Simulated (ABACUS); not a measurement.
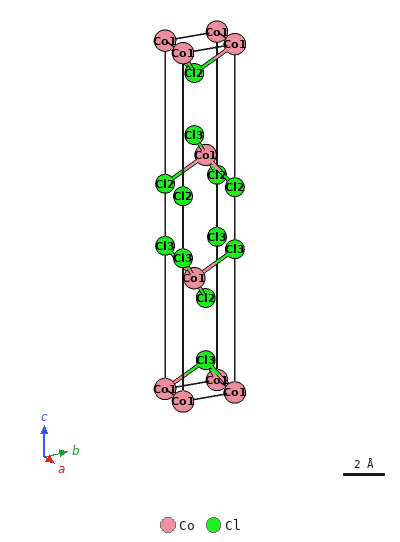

The structure as given in the input (ball-and-stick view of the cell 3 times as large as that of the calculation, set on its symmetry axes, seen slightly off an axis; atoms are numbered from 1 in the order of the input). An atom can appear more than once, as a periodic image. Near neighbours in the periodic cell (some may lie outside the picture): Co has 6 Cl at 2.45 Å; Cl has 3 Co at 2.45 Å.

**Band-structure run of CoCl$_{2}$ (part 1 of 2)**

The run: band-structure run of CoCl$_{2}$ (R-3m, 3 atoms in the cell). Method and program: Kohn-Sham DFT of a periodic cell, PBEsol, PseudoDojo NC SR 0.4 PBEsol stringent, spin-polarised (ABACUS 3.10.1).

The structure derives from an entry of the Crystallography Open Database. It belongs to a series of runs on one base structure; here: bands on the converged density.

Input
```
INPUT_PARAMETERS
suffix              CoCl2
calculation         nscf
basis_type          pw
pseudo_dir          ./
symmetry            -1
dft_functional      pbesol
ecutwfc             105.0
pseudo_rcut         7
nspin               2
nbands              27
ks_solver           dav
smearing_method     fd
smearing_sigma      0.00367493
scf_thr             1e-08
scf_nmax            100
mixing_type         broyden
mixing_beta         0.4
init_chg            file
pw_diag_thr         1e-07
out_band            1
kpar                4
```

File STRU
```
ATOMIC_SPECIES
Co 58.9332 Co.upf
Cl 35.4500 Cl.upf

LATTICE_CONSTANT
1.8897261246

LATTICE_VECTORS
6.1391847800 0.0000000000 0.0000000000
5.1110507974 3.4009924301 0.0000000000
5.1110507974 1.5450916518 3.0297592804

ATOMIC_POSITIONS
Direct

Co
0.0
1
0.0000000000 0.0000000000 0.0000000000 1 1 1 mag 2

Cl
0.0
2
0.4108666667 0.4108666667 0.4108666667 1 1 1 mag 0
0.5891333333 0.5891333333 0.5891333333 1 1 1 mag 0
```

File KPT
```
K_POINTS
13
Line
0.00000000 0.00000000 0.00000000 10 // G
0.50000000 0.00000000 0.00000000 10 // L
0.50000000 0.18761314 -0.18761314 1 // B1
0.81238686 0.50000000 0.18761314 10 // B
0.50000000 0.50000000 0.50000000 10 // Z
0.00000000 0.00000000 0.00000000 10 // G
0.34380657 0.00000000 -0.34380657 1 // X
0.65619343 0.34380657 0.00000000 10 // Q
0.50000000 0.50000000 0.00000000 10 // F
0.65619343 0.65619343 0.18761314 10 // P1
0.50000000 0.50000000 0.50000000 1 // Z
0.50000000 0.00000000 0.00000000 10 // L
0.81238686 0.34380657 0.34380657 1 // P
```

Launch command:
```bash
OMP_NUM_THREADS=1 mpirun -np 4 abacus > log
```

Log
```
ABACUS v3.10.1

               Atomic-orbital Based Ab-initio Computation at UStc

 ------------------------------------------------------------------------------------

 READING GENERAL INFORMATION
                           global_out_dir = OUT.CoCl2/
                           global_in_card = INPUT
                               pseudo_dir = ./
                              orbital_dir =
                                    DSIZE = 4
                                    GSIZE = 1

 READING UNITCELL INFORMATION
                                    ntype = 2
                  lattice constant (Bohr) = 1.88973
              lattice constant (Angstrom) = 1

 READING ATOM TYPE 1
                               atom label = Co
                      L=0, number of zeta = 1
                      L=1, number of zeta = 1
                      L=2, number of zeta = 1
             number of atom for this type = 1
               magnetization of element 1 = 2

 READING ATOM TYPE 2
                               atom label = Cl
                      L=0, number of zeta = 1
                      L=1, number of zeta = 1
                      L=2, number of zeta = 1
             number of atom for this type = 2
               magnetization of element 2 = 0

                        TOTAL ATOM NUMBER = 3
DIRECT COORDINATES
    atom                   x                   y                   z     mag                  vx                  vy                  vz
taud_Co1            0.0000000000        0.0000000000        0.0000000000  2.0000        0.0000000000        0.0000000000        0.0000000000
taud_Cl1            0.4108666667        0.4108666667        0.4108666667  0.0000        0.0000000000        0.0000000000        0.0000000000
taud_Cl2            0.5891333333        0.5891333333        0.5891333333  0.0000        0.0000000000        0.0000000000        0.0000000000

                          Volume (Bohr^3) = 426.895
                             Volume (A^3) = 63.2592

 Lattice vectors: (Cartesian coordinate: in unit of a_0)
             +6.13918                  +0                  +0
             +5.11105            +3.40099                  +0
             +5.11105            +1.54509            +3.02976
 Reciprocal vectors: (Cartesian coordinate: in unit of 2 pi/a_0)
            +0.162888            -0.24479           -0.149948
                   -0           +0.294032           -0.149948
                   +0                  -0           +0.330059
 The esolver type has been set to : ksdft_pw

                PAO radial cut off (Bohr) = 7

 Read in pseudopotential file is Co.upf
                     pseudopotential type = NC
          exchange-correlation functional = PBESOL
                 nonlocal core correction = 1
                        valence electrons = 17
                                     lmax = 2
                           number of zeta = 4
                     number of projectors = 6
                           L of projector = 0
                           L of projector = 0
                           L of projector = 1
                           L of projector = 1
                           L of projector = 2
                           L of projector = 2
                PAO radial cut off (Bohr) = 7

 Read in pseudopotential file is Cl.upf
                     pseudopotential type = NC
          exchange-correlation functional = PBESOL
                 nonlocal core correction = 1
                        valence electrons = 7
                                     lmax = 2
                           number of zeta = 2
                     number of projectors = 6
                           L of projector = 0
                           L of projector = 0
                           L of projector = 1
                           L of projector = 1
                           L of projector = 2
                           L of projector = 2
     initial pseudo atomic orbital number = 18
 The readin total magnetization is 2

 SETUP THE ELECTRONS NUMBER
            electron number of element Co = 17
      total electron number of element Co = 17
            electron number of element Cl = 7
      total electron number of element Cl = 14
            AUTOSET number of electrons:  = 31
                           occupied bands = 16
                                   NBANDS = 27
                                   NLOCAL = 27

%%%%%%%%%%%%%%%%%%%%%%%%%%%%%%%%%%%%%%%%%%%%%%%%%%%%%%%%%%%%%%%%%%%%%%%%%%%%%%%%%%%%%%%%%%%%%%%%%%%%%%%%%%
 Warning: the number of valence electrons in pseudopotential > 9 for Co: [Ar] 3d7 4s2
 Pseudopotentials with additional electrons can yield (more) accurate outcomes, but may be less efficient.
 If you're confident that your chosen pseudopotential is appropriate, you can safely ignore this warning.
%%%%%%%%%%%%%%%%%%%%%%%%%%%%%%%%%%%%%%%%%%%%%%%%%%%%%%%%%%%%%%%%%%%%%%%%%%%%%%%%%%%%%%%%%%%%%%%%%%%%%%%%%%

 SETUP THE PLANE WAVE BASIS
 energy cutoff for charge/potential (unit:Ry) = 420
            fft grid for charge/potential = [ 75, 75, 75 ]
                        fft grid division = [ 1, 1, 1 ]
        big fft grid for charge/potential = [ 75, 75, 75 ]
                                     nbxx = 421875
                                     nrxx = 421875

 SETUP PLANE WAVES FOR CHARGE/POTENTIAL
                    number of plane waves = 61943
                         number of sticks = 2477

 PARALLEL PW FOR CHARGE/POTENTIAL
     PROC   COLUMNS(POT)             PW
        1           2477          61943
 --------------- sum -------------------
        1           2477          61943
                            number of |g| = 4432
                                  max |g| = 37.9841
                                  min |g| = 0

----------- Double Check Mixing Parameters Begin ------------
mixing_type: broyden
mixing_beta: 0.4
mixing_gg0: 1
mixing_gg0_min: 0.1
mixing_beta_mag: 1.6
mixing_gg0_mag: 0
mixing_ndim: 8
----------- Double Check Mixing Parameters End ------------

 SETUP K-POINTS
                                    nspin = 2
                                   nkstot = 94
K-POINTS DIRECT COORDINATES
 KPOINTS    DIRECT_X    DIRECT_Y    DIRECT_Z  WEIGHT
       1  0.00000000  0.00000000  0.00000000  1.0000
       2  0.05000000  0.00000000  0.00000000  1.0000
       3  0.10000000  0.00000000  0.00000000  1.0000
       4  0.15000000  0.00000000  0.00000000  1.0000
       5  0.20000000  0.00000000  0.00000000  1.0000
       6  0.25000000  0.00000000  0.00000000  1.0000
       7  0.30000000  0.00000000  0.00000000  1.0000
       8  0.35000000  0.00000000  0.00000000  1.0000
       9  0.40000000  0.00000000  0.00000000  1.0000
      10  0.45000000  0.00000000  0.00000000  1.0000
      11  0.50000000  0.00000000  0.00000000  1.0000
      12  0.50000000  0.01876131 -0.01876131  1.0000
      13  0.50000000  0.03752263 -0.03752263  1.0000
      14  0.50000000  0.05628394 -0.05628394  1.0000
      15  0.50000000  0.07504526 -0.07504526  1.0000
      16  0.50000000  0.09380657 -0.09380657  1.0000
      17  0.50000000  0.11256788 -0.11256788  1.0000
      18  0.50000000  0.13132920 -0.13132920  1.0000
      19  0.50000000  0.15009051 -0.15009051  1.0000
      20  0.50000000  0.16885183 -0.16885183  1.0000
      21  0.50000000  0.18761314 -0.18761314  1.0000
      22  0.81238686  0.50000000  0.18761314  1.0000
      23  0.78114817  0.50000000  0.21885183  1.0000
      24  0.74990949  0.50000000  0.25009051  1.0000
      25  0.71867080  0.50000000  0.28132920  1.0000
      26  0.68743212  0.50000000  0.31256788  1.0000
      27  0.65619343  0.50000000  0.34380657  1.0000
      28  0.62495474  0.50000000  0.37504526  1.0000
      29  0.59371606  0.50000000  0.40628394  1.0000
      30  0.56247737  0.50000000  0.43752263  1.0000
[... 64 further k points ...]

           k-point number in this process = 24
       minimum distributed K point number = 23
                             nks(nspin=2) = 48
                          nkstot(nspin=2) = 188

[... K-POINTS CARTESIAN COORDINATES: 48 rows ...]

[... K-POINTS DIRECT COORDINATES: 48 rows ...]

 SETUP PLANE WAVES FOR WAVE FUNCTIONS
     energy cutoff for wavefunc (unit:Ry) = 105
              fft grid for wave functions = [ 75, 75, 75 ]
                    number of plane waves = 9277
                         number of sticks = 697

 PARALLEL PW FOR WAVE FUNCTIONS
     PROC   COLUMNS(POT)             PW
        1            697           9277
 --------------- sum -------------------
        1            697           9277

 SETUP NONLOCAL PSEUDOPOTENTIALS IN PLANE WAVE BASIS
 Co non-local projectors:
 projector 1 L=0
 projector 2 L=0
 projector 3 L=1
 projector 4 L=1
 projector 5 L=2
 projector 6 L=2
 Cl non-local projectors:
 projector 1 L=0
 projector 2 L=0
 projector 3 L=1
 projector 4 L=1
 projector 5 L=2
 projector 6 L=2
      TOTAL NUMBER OF NONLOCAL PROJECTORS = 54

 Init Non-Local PseudoPotential table :
 Init Non-Local-Pseudopotential done.

                                     npwx = 7778

 Make real space PAO into reciprocal space.
       max mesh points in Pseudopotential = 701
     dq(describe PAO in reciprocal space) = 0.01
                                    max q = 1234

 number of pseudo atomic orbitals for Co is 4
WARNING: norm of atomic wavefunction # 3 of atomic type Co is 0.999987, renormalized
WARNING: norm of atomic wavefunction # 4 of atomic type Co is 0.99734, renormalized

 number of pseudo atomic orbitals for Cl is 2
WARNING: norm of atomic wavefunction # 2 of atomic type Cl is 0.999908, renormalized

 -------------------------------------------
 NONSELF-CONSISTENT
 -------------------------------------------

                                 init_chg = file
 try to read charge from file
 Read in the charge density: OUT.CoCl2//CoCl2-CHARGE-DENSITY.restart

 PW ALGORITHM --------------- ION=   1  ELEC=   1--------------------------------

 k(1/188) Iter steps (avg)=18 threshold=1e-07
 k(2/188) Iter steps (avg)=18 threshold=1e-07

 k(3/188) Iter steps (avg)=17 threshold=1e-07

 k(4/188) Iter steps (avg)=17 threshold=1e-07

 k(5/188) Iter steps (avg)=17 threshold=1e-07

 k(6/188) Iter steps (avg)=17 threshold=1e-07
 k(7/188) Iter steps (avg)=18 threshold=1e-07
 k(8/188) Iter steps (avg)=18 threshold=1e-07
 k(9/188) Iter steps (avg)=17 threshold=1e-07
```

The ABACUS run behind this (3 atoms in its input, one SCF iteration) took 1.8 min of wall time on 4 MPI ranks of Intel Xeon 6975P-C (Granite Rapids). The host was shared with other jobs.
